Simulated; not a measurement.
## KTaO3: muon and muonium states

Wanted: stable muon positions in KTaO3, their energies and their couplings to electrons and nuclei. The muon is a hydrogen atom in the runs.

Method: DFT, PBE, plane-wave PAW, PAW set soft_2, spin-polarised where the cell is neutral, scalar-relativistic.

### 1. Set-up

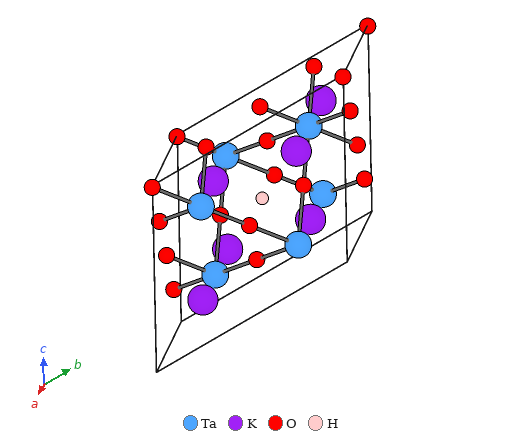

The starting structure, seen slightly off an axis (tantalum blue, potassium purple, oxygen red, hydrogen pink). Some periodic images of atoms are drawn too.

The cell holds 21 atoms: 4 Ta, 4 K, 12 O and 1 H. Cell: a = 6.908 Å, b = 6.908 Å, c = 6.908 Å, α = 70.5°, β = 70.5°, γ = 109.5°. It derives from KTaO3. Nearest the centre at fractional (-0.003, 0.251, 0.259): H21 at 0.00 Å, O14 at 1.94 Å, O19 at 1.96 Å, K8 at 1.97 Å, K5 at 2.02 Å, O17 at 2.02 Å, O13 at 2.04 Å, Ta4 at 2.76 Å. The cell carries charge +1.

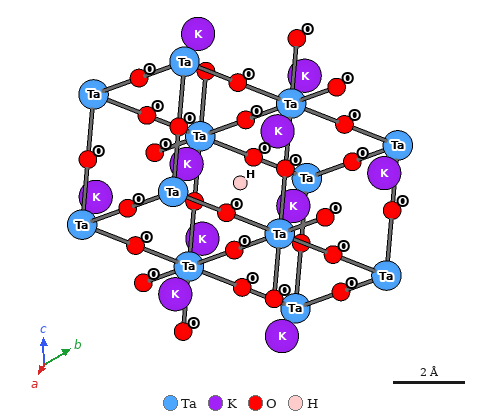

The atoms within 5 Å of the centre.

### 2. Start at (-0.003, 0.251, 0.259), cell charge +1

The muon is put into a void, 1.94 Å from the nearest atom. The cell has one electron fewer, as for a bare positive muon.

Input file input.yaml:

```yaml
crystal:
  lattice:
    - [-3.9883, 3.9883, -3.9883]
    - [3.9883, 3.9883, 3.9883]
    - [3.9883, 3.9883, -3.9883]
  atoms:
    - { symbol: Ta, position: [0.0, 0.0, 0.0] }
    - { symbol: Ta, position: [0.5, 0.0, 0.5] }
    - { symbol: Ta, position: [0.5, 0.5, 0.0] }
    - { symbol: Ta, position: [0.0, 0.5, 0.5] }
    - { symbol: K, position: [0.0, 0.5, 0.0] }
    - { symbol: K, position: [0.5, 0.5, 0.5] }
    - { symbol: K, position: [0.5, 0.0, 0.0] }
    - { symbol: K, position: [0.0, 0.0, 0.5] }
    - { symbol: O, position: [0.0, 0.25, 0.75] }
    - { symbol: O, position: [0.5, 0.25, 0.25] }
    - { symbol: O, position: [0.5, 0.75, 0.75] }
    - { symbol: O, position: [0.0, 0.75, 0.25] }
    - { symbol: O, position: [0.25, 0.25, 0.0] }
    - { symbol: O, position: [0.75, 0.25, 0.5] }
    - { symbol: O, position: [0.75, 0.75, 0.0] }
    - { symbol: O, position: [0.25, 0.75, 0.5] }
    - { symbol: O, position: [0.75, 0.0, 0.25] }
    - { symbol: O, position: [0.25, 0.0, 0.75] }
    - { symbol: O, position: [0.25, 0.5, 0.25] }
    - { symbol: O, position: [0.75, 0.5, 0.75] }
    - { symbol: H, position: [-0.00251, 0.25125, 0.25878] }
total_charge: 1
kpoints:
  mp_grid: { grid: [2, 2, 2] }
scf:
  lower_state_search: "off"
  occupations: { method: fermi_dirac, width: 0.02 }
hamiltonian:
  xc: pbe
output:
  efg:
    contact_densities: true
    quadrupole_moments_barn: { Ta: 3.17, K: 0.0603, O: -0.02558 }
  forces: true
# [... lines on directions and stored grids left out ...]
relax:
  f_tol: 0.03
  max_steps: 35
```

On the command line:

```
$ dft run input.yaml --threads 4 --pin off --max-ram 8192MiB --backend cpu --events-out ev --progress --plain --runs-dir out
```

Numbers of over 12 decimals in the logs are rounded to 6 here.

The log of the run:

```text
Ta: output.efg is read without spin–orbit coupling, which moves field gradients at and beside such atoms by some per cent and up to a factor of two; PAW files take it under magnetization.noncollinear and magnetization.spin_orbit
Engine: dft, x86_64-unknown-linux-gnu
Pseudopotentials: kind: paw
Pseudopotential: Ta, paw, valence charge 13, recommended cutoff 420 eV (normal), Ta.paw
Pseudopotential: K, paw, valence charge 9, recommended cutoff 420 eV (normal), K.paw
Pseudopotential: O, paw, valence charge 6, recommended cutoff 420 eV (normal), O.paw
Pseudopotential: H, paw, valence charge 1, recommended cutoff 420 eV (normal), H.paw
Functional definition: PBE
  parameter kappa = 0.804
  parameter beta = 0.066725
  exchange = pbe_x(kappa = kappa, mu = beta*pi^2/3)
  correlation = pbe_c(beta = beta)
Crystal: 21 atoms, lattice volume = 253.760 Å³
Basis set: ecut = 420 eV, 4921 PW (Γ), exchange–correlation on 96×96×96 points (8 copies of the dense FFT grid, shifted against one another)
Bands: 101, of which v1, the nominal top of the filled ones, is band 80 counted from 1 (79 counted from 0)
Symmetry: 1 space group operations
Space group: P1 (ITA 1), of the structure as read, at distance tolerance 6.3e-5 Å
k-points: 8
Non-local potential: Ta, projectors of the file, l = 0: 3, l = 1: 2, l = 2: 2, l = 3: 1
Non-local potential: K, projectors of the file, l = 0: 3, l = 1: 2, l = 2: 2
Non-local potential: O, projectors of the file, l = 0: 2, l = 1: 2, l = 2: 1
Non-local potential: H, projectors of the file, l = 0: 2, l = 1: 1
PAW form: soft (Blöchl's): semilocal exchange-correlation on the pseudo side does not see the compensation charge
PAW one-centre angular grid: Ta, 590 points (default); XC on 64 Gauss nodes
PAW one-centre angular grid: K, 110 points (default); XC on 64 Gauss nodes
PAW one-centre angular grid: O, 110 points (default); XC on 64 Gauss nodes
PAW one-centre angular grid: H, 110 points (default); XC on 64 Gauss nodes
Initial density: superposition of atomic densities (neutral atoms scaled as one to the charged cell's electrons: chi_scale 0, normalization atom), corrected by the library's trained network
Initial wavefunctions: pseudopotential atomic-orbital guess
Functional: x = pbe(κ = 0.804, μ = 0.219515), c = pbe(β = 0.066725)
SCF iter   1: F=—  HF=-52735.610114 eV  |F-HF|=—  |Δ(HF+E_count)|=         —  Δρ=1.86e-2  dr2=1.07e0  ethr=1.77e-3  ⟨swp⟩=6.0  Hψ=3206  notcnv=0  defer=62
preconditioner: auto → Resta (q_TF=auto, 2.526 Å⁻¹)  ε∞=4.8  [insulator: Δε(μ)=1.956 eV  Ē_g=13.035 eV  σ=0.020 eV  W_gap=1.00  n_scr=78 (ndim 8)  ℏωp=25.5 eV  f_vac=0.013  D(μ)=0.00/eV (n_scr^D=0)  ε∞_Penn≈4.8]
[...]
Fermi energy:    10.083240 eV
[...]
--- Forces (eV/Å), atoms counted from 1 ---
  atom   1  Ta     0.00998175     0.00867402     0.00695118
  atom   2  Ta    -0.01595377    -0.00949084    -0.00425870
  atom   3  Ta     0.00293698    -0.00906692     0.00271332
  atom   4  Ta    -0.00607800     0.01000519    -0.00831081
  atom   5  K      0.00096004    -0.00112257    -0.00771043
  atom   6  K      0.00774419     0.00039286     0.00336686
  atom   7  K      0.00064455     0.00124702     0.00085415
  atom   8  K      0.00284732     0.00004281     0.00519477
[...]
atom  18  O      0.01408119     0.00208331     0.00269162
  atom  19  O     -0.00762677    -0.00139022    -0.00008519
  atom  20  O      0.00505418    -0.00109827     0.00293978
  atom  21  H     -0.00295863    -0.00039605     0.00189267
  max |Σ_I F_I| component: 1.15e-4 eV/Å
--- PAW observables at the nuclei: V_zz in 10²¹ V/m², potentials from the cell's mean, atoms counted from 1 ---
[...]
atom  20  O  V_zz =    -2.165191   η = 0.8724   by run symmetry: allowed   C_q = +1.3392 MHz
            electrostatic potential = -626.503298 V   contact ρ = 2156.896562 e/Å³
  atom  21  H  V_zz =    +3.838935   η = 0.0162   by run symmetry: allowed
            electrostatic potential = -42.652616 V   contact ρ = 3.022463 e/Å³
--- Band table (eV; the first three rows and the last of 8) ---
  k-point 0: bands = [... 76 lower, 8.1799, 8.4693, 8.6945, 8.8856, 11.2393, 11.4815, 11.4875, 13.6897, ... 17 higher]
  k-point 1: bands = [... 76 lower, 8.1767, 8.2292, 8.3013, 8.4937, 12.6275, 12.6727, 12.7678, 12.8023, ... 17 higher]
  k-point 2: bands = [... 76 lower, 8.2777, 8.2895, 8.4158, 8.4183, 12.1570, 12.7676, 12.7805, 12.8835, ... 17 higher]
  k-point 7: bands = [... 76 lower, 8.0287, 8.5018, 8.7372, 8.9245, 11.3977, 11.5539, 11.6926, 13.6534, ... 17 higher]
--- Relaxed structure (30 steps of the walk, 27 accepted, 0 SCFs on fresh bases) ---
  F+E_penalty+E_count = -52738.57084440 eV   max|allowed force component| = 1.595e-2 eV/Å
  atoms:
    - { symbol: Ta, position: [-0.00320929, -0.00357076, 0.010771] }
    - { symbol: Ta, position: [0.485468, -0.015816, 0.509297] }
    - { symbol: Ta, position: [0.493282, 0.492948, 0.010774] }
    - { symbol: Ta, position: [0.00687955, 0.505591, 0.509275] }
    - { symbol: K, position: [0.00359822, 0.514243, -0.017437] }
    - { symbol: K, position: [0.504872, 0.496416, 0.499077] }
    - { symbol: K, position: [0.504747, -0.000307834, -0.00408847] }
    - { symbol: K, position: [0.00271842, -0.016137, 0.513789] }
    - { symbol: O, position: [0.00723027, 0.253234, 0.740382] }
    - { symbol: O, position: [0.506520, 0.250571, 0.243121] }
    - { symbol: O, position: [0.506703, 0.752709, 0.740387] }
    - { symbol: O, position: [0.0066216, 0.750656, 0.243131] }
    - { symbol: O, position: [0.256301, 0.252784, -0.00872237] }
    - { symbol: O, position: [0.775957, 0.253142, 0.471279] }
    - { symbol: O, position: [0.755713, 0.752242, -0.00765353] }
    - { symbol: O, position: [0.260522, 0.752581, 0.487225] }
    - { symbol: O, position: [0.762231, 0.010835, 0.244204] }
    - { symbol: O, position: [0.265744, 0.00867044, 0.739642] }
    - { symbol: O, position: [0.245308, 0.493894, 0.244186] }
    - { symbol: O, position: [0.751988, 0.494941, 0.739672] }
    - { symbol: H, position: [-0.101706, 0.251622, 0.350467] }
[key lines of the parts left out:]
SCF converged after 3 iterations
Free energy (F): -52738.570844 eV
```

The job ended after 76 s (4 threads of Intel Xeon Platinum 8488C (Sapphire Rapids), shared host; peak memory 1 GiB).

Step by step (22 of 30):

| step | energy less that of the first step (eV) | largest force component (eV/Å) |
| --- | --- | --- |
| 1 | 0.0000 | 1.7186 |
| 2 | -0.6811 | 0.9017 |
| 4 | -1.9463 | 2.9462 |
| 5 | -2.8018 | 1.8317 |
| 7 | -3.0647 | 1.2484 |
| 8 | -3.1799 | 0.4479 |
| 9 | -3.2537 | 0.2984 |
| 11 | -3.2855 | 0.0800 |
| 12 | -3.2855 | 0.0685 |
| 13 | -3.2857 | 0.0580 |
| 15 | -3.2861 | 0.0106 |
| 16 | -3.2861 | 0.0043 |
| 18 | -3.2861 | 0.0030 |
| 19 | -3.2861 | 0.0029 |
| 20 | -3.2861 | 0.0028 |
| 22 | -3.2861 | 0.0057 |
| 23 | -3.2863 | 0.0405 |
| 24 | -2.6703 | 2.2872 |
| 26 | -3.2888 | 0.0375 |
| 27 | -3.2900 | 0.0409 |
| 29 | -3.2900 | 0.0160 |
| 30 | -3.2900 | 0.0159 |

Relaxation steps 6, 24, 26 were tried and not accepted.

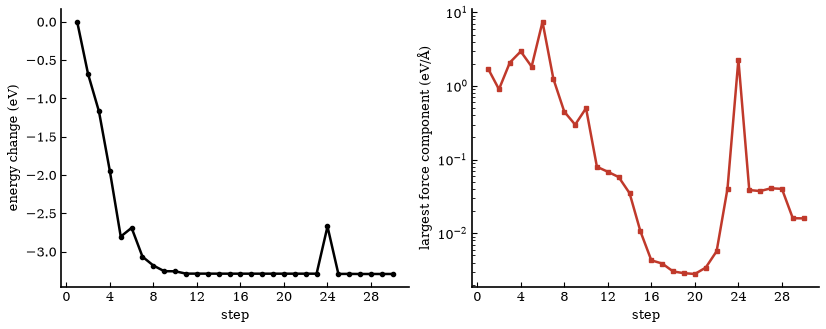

Energy and largest force along the relaxation.

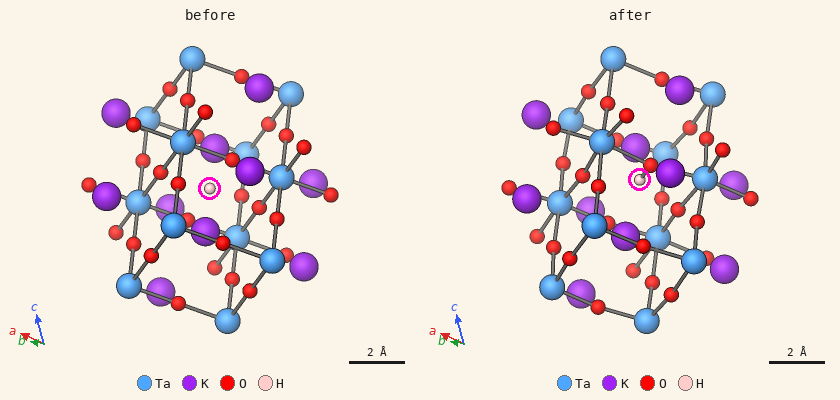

Before and after: the atoms that start within 5 Å of the centre. H21, which moves most, is ringed if it is among them.

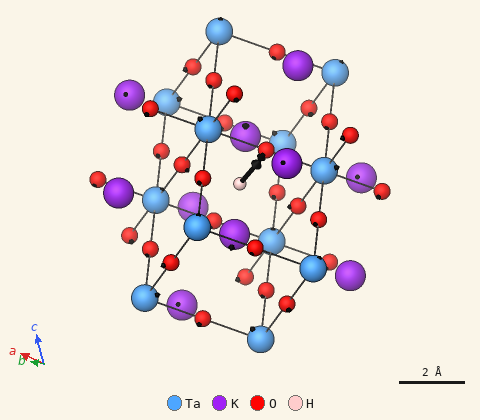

Displacements in the relaxation near the centre, exaggerated; the longest in the cell stands for 0.76 Å.

The atoms that moved most (Å):

| atom | dx | dy | dz | length |
| --- | --- | --- | --- | --- |
| H21 | 0.763 | -0.028 | 0.031 | 0.764 |
| O14 | -0.206 | 0.002 | 0.024 | 0.207 |
| K8 | -0.020 | 0.001 | -0.130 | 0.132 |
| K5 | -0.027 | 0.002 | 0.112 | 0.115 |
| Ta4 | 0.032 | 0.087 | -0.042 | 0.102 |
| Ta2 | 0.032 | -0.084 | -0.042 | 0.099 |
| O18 | -0.070 | 0.056 | 0.013 | 0.090 |
| O20 | -0.069 | -0.053 | 0.013 | 0.088 |

Final coordinates:

```cif
data_structure
_symmetry_space_group_name_H-M 'P 1'
_symmetry_Int_Tables_number 1
_cell_length_a 6.9079
_cell_length_b 6.9079
_cell_length_c 6.9079
_cell_angle_alpha 70.529
_cell_angle_beta 70.529
_cell_angle_gamma 109.471
_cell_volume 253.76
loop_
_atom_site_label
_atom_site_type_symbol
_atom_site_fract_x
_atom_site_fract_y
_atom_site_fract_z
_atom_site_occupancy
Ta1 Ta 0.99679 0.99643 0.01077 1
Ta2 Ta 0.48547 0.98418 0.50930 1
Ta3 Ta 0.49328 0.49295 0.01077 1
Ta4 Ta 0.00688 0.50559 0.50927 1
K5 K 0.00360 0.51424 0.98256 1
K6 K 0.50487 0.49642 0.49908 1
K7 K 0.50475 0.99969 0.99591 1
K8 K 0.00272 0.98386 0.51379 1
O9 O 0.00723 0.25323 0.74038 1
O10 O 0.50652 0.25057 0.24312 1
O11 O 0.50670 0.75271 0.74039 1
O12 O 0.00662 0.75066 0.24313 1
O13 O 0.25630 0.25278 0.99128 1
O14 O 0.77596 0.25314 0.47128 1
O15 O 0.75571 0.75224 0.99235 1
O16 O 0.26052 0.75258 0.48722 1
O17 O 0.76223 0.01084 0.24420 1
O18 O 0.26574 0.00867 0.73964 1
O19 O 0.24531 0.49389 0.24419 1
O20 O 0.75199 0.49494 0.73967 1
H21 H 0.89829 0.25162 0.35047 1
```

Nearest to the muon at the end: O 0.98 Å, O 2.10 Å, O 2.10 Å, K 2.26 Å, K 2.29 Å, Ta 2.41 Å. The second moment of the nuclear dipoles gives a zero-field width Δ of 0.109 μs⁻¹.

### 3. Start at (-0.003, 0.251, 0.259), neutral cell

The muon is put into a void, 1.94 Å from the nearest atom. The cell keeps the electron, as for muonium.

input.yaml, as its differences from that of step 2:

```diff
@@ -26,4 +26,5 @@
     - { symbol: O, position: [0.75, 0.5, 0.75] }
-    - { symbol: H, position: [-0.00251, 0.25125, 0.25878] }
-total_charge: 1
+    - { symbol: H, position: [-0.00251, 0.25125, 0.25878], spin: 0.8 }
+magnetization:
+  spin_polarized: true
 kpoints:
```

The log of the run:

```text
[...]
Crystal: 21 atoms, lattice volume = 253.760 Å³
Basis set: ecut = 420 eV, 4921 PW (Γ), exchange–correlation on 96×96×96 points (8 copies of the dense FFT grid, shifted against one another)
Bands: 102, of which v1, the nominal top of the filled ones, is band 81 counted from 1 (80 counted from 0)
Symmetry: 1 space group operations
[...]
k-points: 8
[...]
Starting moments: Σ|m| = 0.8 μB on 1 of 21 sites
[...]
SCF iter   1: F=—  HF=-52727.325155 eV  |F-HF|=—  |Δ(HF+E_count)|=         —  Δρ=3.07e-2 (↑3.07e-2 ↓2.94e-2)  dr2=8.97e0  dr2_m=4.40e-2  M=1.000 μB ∫|m|=1.004 μB  β_m=1.00  ethr=3.10e-3  ⟨swp⟩=6.0  Hψ=6772  notcnv=0  defer=32
[...]
spin=Collinear: Resta preconditioning applied to the charge; magnetization (m = ρ↑ − ρ↓) channel mixes plain (no charge-response kernel on spin).
[...]
- { symbol: Ta, position: [-0.000122972, 0.499737, 0.500065] }
    - { symbol: K, position: [-0.00012318, 0.520124, -0.019632] }
    - { symbol: K, position: [0.499882, 0.500060, 0.500416] }
    - { symbol: K, position: [0.499881, 5.605423516336083e-5, 0.000420058] }
    - { symbol: K, position: [-0.00012297, -0.019930, 0.520421] }
    - { symbol: O, position: [-0.000117747, 0.250087, 0.750468] }
    - { symbol: O, position: [0.499961, 0.250085, 0.250384] }
    - { symbol: O, position: [0.499801, 0.750005, 0.750465] }
    - { symbol: O, position: [-0.000117816, 0.750009, 0.250386] }
    - { symbol: O, position: [0.256731, 0.249999, -0.00637416] }
    - { symbol: O, position: [0.743027, 0.249991, 0.507322] }
    - { symbol: O, position: [0.751251, 0.750083, -0.000979439] }
    - { symbol: O, position: [0.248514, 0.750076, 0.501751] }
    - { symbol: O, position: [0.743063, -0.00682229, 0.250472] }
    - { symbol: O, position: [0.248489, -0.00131203, 0.750387] }
    - { symbol: O, position: [0.256710, 0.506817, 0.250465] }
    - { symbol: O, position: [0.751280, 0.501472, 0.750380] }
    - { symbol: H, position: [-0.000126658, 0.250115, 0.250382] }
[key lines of the parts left out:]
SCF converged after 8 iterations
Magnetization: 0.9881 μB (80.9941 up, 80.0059 down)
Free energy (F): -52725.068921 eV
Fermi energy:    10.989980 eV
```

Elapsed: 33 s, on 4 threads; peak memory 1.1 GiB; 2 min of CPU time.

Relaxation path:

| step | energy less that of the first step (eV) | largest force component (eV/Å) |
| --- | --- | --- |
| 1 | 0.0000 | 1.3449 |
| 2 | -0.1694 | 0.5260 |
| 3 | -0.2039 | 0.1332 |
| 4 | -0.2072 | 0.0882 |
| 5 | -0.2088 | 0.0121 |

The atoms that moved most (Å):

| atom | dx | dy | dz | length |
| --- | --- | --- | --- | --- |
| K8 | 0.002 | 0.001 | -0.160 | 0.160 |
| K5 | 0.002 | 0.001 | 0.159 | 0.159 |
| H21 | -0.048 | -0.029 | 0.019 | 0.059 |
| O14 | 0.057 | 0.001 | -0.001 | 0.057 |
| O19 | 0.002 | 0.056 | -0.001 | 0.056 |
| O17 | 0.002 | -0.053 | -0.001 | 0.053 |
| O13 | -0.052 | 0.001 | -0.001 | 0.052 |
| O16 | 0.013 | 0.001 | -0.001 | 0.013 |

The relaxed structure:

```xyz
21
Lattice="-3.9883 3.9883 -3.9883 3.9883 3.9883 3.9883 3.9883 3.9883 -3.9883" Properties=species:S:1:pos:R:3 pbc="T T T"
Ta    0.0053    0.0043   -0.0008
Ta   -0.0004    3.9926   -3.9891
Ta    0.0053    3.9869   -0.0008
Ta    3.9880    3.9870   -0.0008
K     1.9966    1.9956    2.1532
K     1.9965    5.9839   -1.9951
K    -1.9918    1.9956   -1.9951
K     1.9966    1.9956   -2.1546
O     3.9910    3.9900   -1.9952
O     0.0020    3.9900   -1.9952
O     3.9910    7.9777   -1.9952
O     3.9903    3.9894    1.9931
O    -0.0523    1.9956   -0.0014
O     0.0570    5.9838   -3.9897
O    -0.0086    5.9839   -0.0008
O     4.0015    5.9838   -0.0008
O    -1.9918    3.9353   -3.9897
O     1.9965    3.9786   -3.9891
O     1.9964    4.0441   -0.0014
O     1.9964    7.9891   -3.9891
H     1.9966    1.9956   -0.0006
```

Nearest to the muon at the end: O 2.05 Å, O 2.05 Å, O 2.05 Å, O 2.05 Å, K 2.15 Å, K 2.15 Å. The cell keeps 0.99 μB; muon coupling A_iso 4510 MHz.

### 4. Start at (-0.089, 0.085, 0.839), cell charge +1

The muon is put 0.93 Å from its nearest atom, a rough guess at a bonding site. The cell has one electron fewer, as for a bare positive muon.

input.yaml, as its differences from that of step 3:

```diff
@@ -26,5 +26,4 @@
     - { symbol: O, position: [0.75, 0.5, 0.75] }
-    - { symbol: H, position: [-0.00251, 0.25125, 0.25878], spin: 0.8 }
-magnetization:
-  spin_polarized: true
+    - { symbol: H, position: [-0.08865, 0.08524, 0.83865] }
+total_charge: 1
 kpoints:
@@ -41,3 +40,2 @@
   forces: true
-# [... lines on directions and stored grids left out ...]
 relax:
```

The log of the run:

```text
[...]
Crystal: 21 atoms, lattice volume = 253.760 Å³
Basis set: ecut = 420 eV, 4921 PW (Γ), exchange–correlation on 96×96×96 points (8 copies of the dense FFT grid, shifted against one another)
Bands: 101, of which v1, the nominal top of the filled ones, is band 80 counted from 1 (79 counted from 0)
Symmetry: 1 space group operations
[...]
k-points: 8
[...]
SCF iter   1: F=—  HF=-52735.375440 eV  |F-HF|=—  |Δ(HF+E_count)|=         —  Δρ=1.12e-2  dr2=2.65e-1  ethr=1.77e-3  ⟨swp⟩=6.0  Hψ=3352  notcnv=0  defer=23
[...]
SCF iter   7: F=-52735.280734 eV  HF=-52735.280733 eV  |F-HF|=1.31e-6  |Δ(HF+E_count)|=   7.95e-7  Δρ=2.81e-5  dr2=1.60e-6  ethr=1.41e-8  ⟨swp⟩=4.8  Hψ=2505  notcnv=0
SCF 1 converged in 7 iterations: F = -52735.280734 eV  dr2 = 1.60e-6
[...]
- { symbol: Ta, position: [0.518040, 0.510710, -0.0029884] }
    - { symbol: Ta, position: [0.016571, 0.518435, 0.488289] }
    - { symbol: K, position: [0.00643849, 0.499247, 0.000652032] }
    - { symbol: K, position: [0.503168, 0.499205, 0.503884] }
    - { symbol: K, position: [0.489992, 0.000405111, 0.018264] }
    - { symbol: K, position: [0.021040, 0.001268, 0.488077] }
    - { symbol: O, position: [-0.021480, 0.227891, 0.757218] }
    - { symbol: O, position: [0.499492, 0.248206, 0.256548] }
    - { symbol: O, position: [0.498571, 0.747691, 0.756959] }
    - { symbol: O, position: [-0.00546634, 0.743486, 0.256793] }
    - { symbol: O, position: [0.246906, 0.251997, -0.000928775] }
    - { symbol: O, position: [0.751423, 0.241663, 0.514996] }
    - { symbol: O, position: [0.751424, 0.758589, -0.00192821] }
    - { symbol: O, position: [0.246904, 0.738137, 0.512931] }
    - { symbol: O, position: [0.750381, -0.00267613, 0.254827] }
    - { symbol: O, position: [0.247666, -0.00331401, 0.757370] }
    - { symbol: O, position: [0.247666, 0.497197, 0.256858] }
    - { symbol: O, position: [0.750379, 0.497370, 0.754782] }
    - { symbol: H, position: [-0.142374, 0.105536, 0.755795] }
[key lines of the parts left out:]
SCF converged after 5 iterations
Free energy (F): -52738.570879 eV
Fermi energy:    10.083619 eV
```

Elapsed: 26 s, on 4 threads; peak memory 1 GiB.

Step by step:

| step | energy less that of the first step (eV) | largest force component (eV/Å) |
| --- | --- | --- |
| 1 | 0.0000 | 12.3998 |
| 2 | -2.2157 | 3.1559 |
| 3 | -2.9314 | 1.3656 |
| 4 | -3.1544 | 0.7399 |
| 5 | -3.2246 | 0.6218 |
| 6 | -3.2671 | 0.3825 |
| 7 | -3.2617 | 0.6768 |
| 8 | -3.2819 | 0.0904 |
| 9 | -3.2889 | 0.1609 |
| 10 | -3.2901 | 0.0403 |
| 11 | -3.2901 | 0.0318 |
| 12 | -3.2901 | 0.0013 |

Relaxation step 7 was tried and not accepted.

The atoms that moved most (Å):

| atom | dx | dy | dz | length |
| --- | --- | --- | --- | --- |
| H21 | -0.035 | -0.464 | 0.626 | 0.780 |
| Ta1 | -0.039 | 0.093 | -0.117 | 0.154 |
| O9 | 0.026 | -0.145 | -0.031 | 0.151 |
| K8 | -0.126 | 0.041 | -0.031 | 0.137 |
| K7 | 0.114 | 0.035 | -0.031 | 0.124 |
| Ta2 | -0.041 | 0.103 | -0.045 | 0.120 |
| Ta4 | -0.039 | 0.093 | 0.054 | 0.114 |
| Ta3 | -0.041 | 0.103 | -0.017 | 0.112 |

Nearest to the muon at the end: O 0.98 Å, O 2.10 Å, O 2.10 Å, K 2.26 Å, K 2.29 Å, Ta 2.41 Å. The second moment of the nuclear dipoles gives a zero-field width Δ of 0.109 μs⁻¹.

[end of part 1 of 2]

[Logs are printed without paths, hosts, clocks, repeated set-up lines and the standing remarks that a program may print on its own settings, such as how far it seeks lower states.]

[Hosts, paths, dates, database ids (printed as entryN), source tags and the programs' standing remarks are cut or masked in the printed files.]
